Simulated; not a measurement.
# Dopants and impurities in ZnO

Foreign atoms in ZnO (P6₃mc): Rh on a Zn site (Rh_Zn); Sn on a Zn site (Sn_Zn); Au on a Zn site (Au_Zn); Tl on a Zn site (Tl_Zn); In on a Zn site (In_Zn); C on a Zn site (C_Zn). All were run with r²SCAN. Each line is the lowest formation energy of one defect, its slope the charge, its dots the transition levels. Chemical potentials are those of the pure elements.

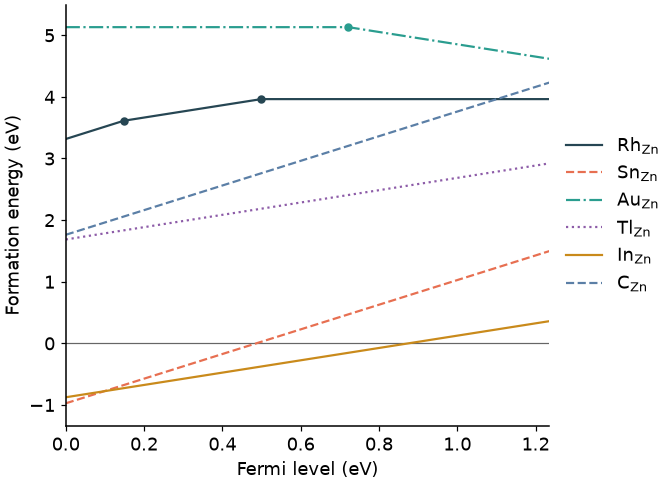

Sn_Zn, Tl_Zn, In_Zn and C_Zn are donors for every position of the Fermi level in the gap. Au_Zn is an acceptor with its level in the gap, 0.72 eV above the valence edge. Rh_Zn is a donor with its level in the gap, 0.74 eV below the conduction edge.

```
defect  charge states  transition levels above the valence edge (eV)
 Rh_Zn        +2 to 0                 +2/+1 at 0.15 and +1/0 at 0.50
 Sn_Zn        +2 to 0                            none, +2 throughout
 Au_Zn        0 to −1                                   0/−1 at 0.72
 Tl_Zn       +1 to −1                            none, +1 throughout
 In_Zn        +1 to 0                            none, +1 throughout
  C_Zn        +2 to 0                            none, +2 throughout
```

Charged states carry finite-size corrections of up to 1.20 eV. Levels within about 0.2 eV of a band edge can't be told from shallow ones in a cell of 72 atoms. The gap is 1.23 eV in r²SCAN, as a rule still less than the measured one. Compounds of the foreign elements can set lower chemical potentials, which raises each defect's energy by an amount of its own and leaves its levels alone; so compare slopes and levels rather than heights.

Unless a measurement is named, the values are calculated.

Wall times in the study that this comes from, which may hold more runs than are used here, on shared hosts:

| run | level | formula | atoms | charge | k-mesh | cutoff | hardware | runs | wall time |
| --- | --- | --- | --- | --- | --- | --- | --- | --- | --- |
| cell relaxation | r2SCAN | ZnO | 4 | 0 | 10×10×6 | 500 eV | 1 × NVIDIA GB200 (shared by up to 2 runs) with 32 threads of Arm Neoverse V2 | 1 | 3.6 s |
| SCF | r2SCAN | ZnO | 4 to 72 | 0 | 1×1×1 to 10×10×6 | 500 eV | 1 × NVIDIA GB200 (shared by up to 2 runs) with 32 threads of Arm Neoverse V2 | 2 | 0.87 to 1.2 s each |
| relaxation of atoms | r2SCAN | ZnO; Zn35RhO36 | 72 | -1 to +1 | 1×1×1 | 500 eV | 1 × NVIDIA GB200 (shared by up to 2 runs) with 32 threads of Arm Neoverse V2 | 4 | 2 to 28 s each |
| relaxation of atoms | r2SCAN, spin-polarised | Zn35RhO36 | 72 | -1 to +2 | 1×1×1 | 500 eV | 1 × NVIDIA GB200 (shared by up to 2 runs) with 32 threads of Arm Neoverse V2 | 8 | 8.5 to 36 s each |
| relaxation of atoms and bands | r2SCAN | ZnO | 4 | 0 | 3×3×2 | 500 eV | 1 × NVIDIA GB200 (shared by up to 2 runs) with 32 threads of Arm Neoverse V2 | 1 | 2.5 s |
| SCF, from a saved state | r2SCAN | Zn35RhO36 | 72 | -1 to +1 | 2×2×2 | 500 eV | 1 × NVIDIA GB200 (shared by up to 2 runs) with 32 threads of Arm Neoverse V2 | 2 | 3.8 to 4.1 s each |
| SCF, from a saved state | r2SCAN, spin-polarised | Zn35RhO36 | 72 | 0 | 2×2×2 | 500 eV | 1 × NVIDIA GB200 (shared by up to 2 runs) with 32 threads of Arm Neoverse V2 | 8 | 24 to 67 s each |
| SCF and fields at the nuclei, from a saved state | r2SCAN, spin-polarised | Zn35RhO36 | 72 | -1 to +2 | 2×2×2 | 500 eV | 1 × NVIDIA GB200 (shared by up to 2 runs) with 32 threads of Arm Neoverse V2 | 8 | 8.2 to 13 s each |
| SCF and bands | r2SCAN | ZnO | 4 | 0 | 6×6×4 | 500 eV | 1 × NVIDIA GB200 (shared by up to 2 runs) with 32 threads of Arm Neoverse V2 | 1 | 2 s |
| place-levels (post-processing) | r2SCAN | Zn35RhO36 | 72 | 0 | – | – | 32 threads of Arm Neoverse V2 | 1 | 1.1 s |
| relaxation of atoms | r2SCAN, spin-polarised | Zn35SnO36; Zn35AuO36; Zn35CO36 | 72 | -1 to +1 | 1×1×1 | 500 eV | 4 threads of Arm Neoverse V1 | 6 | 7.5 to 35 min each |
| relaxation of atoms | r2SCAN | Zn35SnO36; Zn35AuO36; Zn35CO36 | 72 | -1 to +2 | 1×1×1 | 500 eV | 4 threads of Arm Neoverse V1 | 6 | 3.2 to 20 min each |
| relaxation of atoms and bands | r2SCAN | ZnO | 4 | 0 | 3×3×2 | 500 eV | 4 threads of Arm Neoverse V1 | 3 | 6.5 to 6.9 s each |
| SCF and fields at the nuclei, from a saved state | r2SCAN, spin-polarised | Zn35SnO36; Zn35AuO36; Zn35CO36 | 72 | -1 to +1 | 2×2×2 | 500 eV | 4 threads of Arm Neoverse V1 | 6 | 7.7 to 9.8 min each |
| SCF, from a saved state | r2SCAN | Zn35SnO36; Zn35AuO36; Zn35CO36 | 72 | -1 to +2 | 2×2×2 | 500 eV | 4 threads of Arm Neoverse V1 | 12 | 3.3 to 3.9 min each |
| SCF and bands | r2SCAN | ZnO | 4 | 0 | 6×6×4 | 500 eV | 4 threads of Arm Neoverse V1 | 3 | 5.3 to 5.5 s each |
| place-levels (post-processing) | r2SCAN | Zn35SnO36; Zn35AuO36; Zn35CO36 | 72 | 0 | – | – | 4 threads of Arm Neoverse V1 | 3 | 0.5 to 0.54 s each |
| SCF, from a saved state | r2SCAN, spin-polarised | Zn35AuO36 | 72 | 0 | 2×2×2 | 500 eV | 4 threads of Arm Neoverse V1 | 3 | 11 min each |
| relaxation of atoms | r2SCAN | TlZn35O36; Zn35InO36 | 72 | -1 to +1 | 1×1×1 | 500 eV | 4 threads of Arm Neoverse V2 | 4 | 2.6 to 4.7 min each |
| relaxation of atoms | r2SCAN, spin-polarised | TlZn35O36; Zn35InO36 | 72 | -1 to +1 | 1×1×1 | 500 eV | 4 threads of Arm Neoverse V2 | 4 | 5.6 to 7.5 min each |
| relaxation of atoms and bands | r2SCAN | ZnO | 4 | 0 | 3×3×2 | 500 eV | 4 threads of Arm Neoverse V2 | 2 | 5.3 to 5.8 s each |
| SCF, from a saved state | r2SCAN | TlZn35O36; Zn35InO36 | 72 | -1 to +1 | 2×2×2 | 500 eV | 4 threads of Arm Neoverse V2 | 4 | 2.7 to 3.1 min each |
| SCF, from a saved state | r2SCAN, spin-polarised | TlZn35O36; Zn35InO36 | 72 | 0 | 2×2×2 | 500 eV | 4 threads of Arm Neoverse V2 | 6 | 6.6 to 8 min each |
| SCF and fields at the nuclei, from a saved state | r2SCAN, spin-polarised | TlZn35O36; Zn35InO36 | 72 | -1 to +1 | 2×2×2 | 500 eV | 4 threads of Arm Neoverse V2 | 4 | 6.3 to 7.6 min each |
| SCF and bands | r2SCAN | ZnO | 4 | 0 | 6×6×4 | 500 eV | 4 threads of Arm Neoverse V2 | 2 | 4.2 to 4.4 s each |
| place-levels (post-processing) | r2SCAN | TlZn35O36; Zn35InO36 | 72 | 0 | – | – | 4 threads of Arm Neoverse V2 | 2 | 0.39 s each |

Each time is that of one step. Some steps read the files of earlier runs, which need not all be listed here.
